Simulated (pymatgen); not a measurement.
# X-ray and neutron powder patterns of AlGa₃N₄

AlGa₃N₄ (space group P4̄3m, No. 215), with a = 4.472 Å (computed by DFT). Both patterns were computed from this one structure by kinematic theory, for X-rays of 0.4138 Å and neutrons of 2.52 Å (nuclear scattering alone). The axis Q = 4π sin θ/λ doesn’t depend on the wavelength, so lines of the same planes stand at the same place.

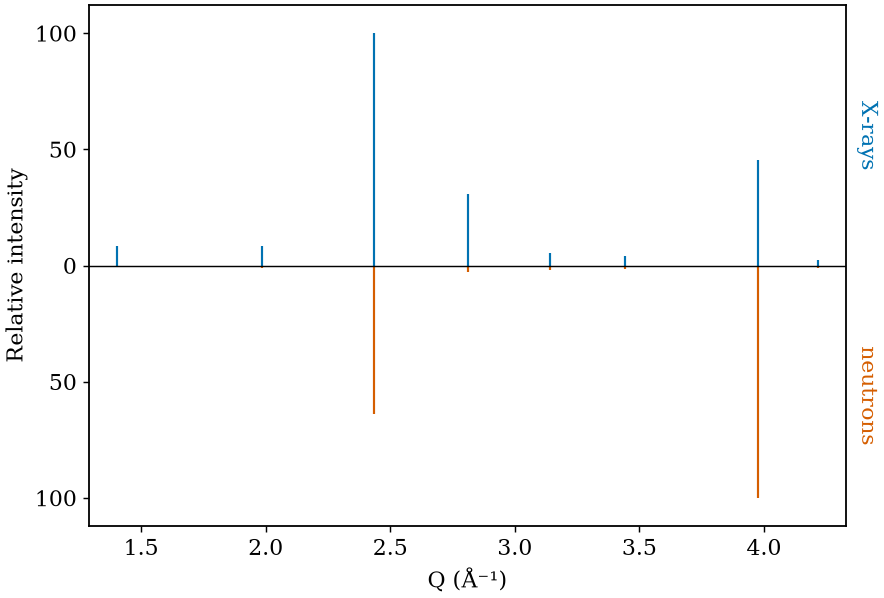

In the range that both cover, (111) (d = 2.582 Å) is the strongest line with X-rays and (220) (d = 1.581 Å) with neutrons. (220) goes from 45 % with X-rays to 100 % with neutrons. (111) goes from 100 % with X-rays to 64 % with neutrons. X-rays scatter from electrons, so Ga with 31 of them outweighs N with 7, and the atoms' scattering falls off towards high Q. Neutrons scatter from nuclei, without such a fall-off, and with scattering lengths that have nothing to do with the number of electrons: 7.3 fm for Ga, 3.4 fm for Al and 9.4 fm for N. The X-ray pattern was computed with B factors of 0.6 to 1.1 Å², the neutron pattern with the atoms at rest. Both patterns are scaled to their strongest line in the range shown; lines under about 0.5 % are missing. The structure is taken as given: this run doesn't tell whether it is the form that the compound takes at room conditions.

Run times and hardware (pymatgen, AlGa3N4), all on 1 thread of Arm Neoverse N1, shared host:

| run | wall time |
| --- | --- |
| X-ray powder pattern | 2.4 s |
| neutron powder pattern | 2.3 s |
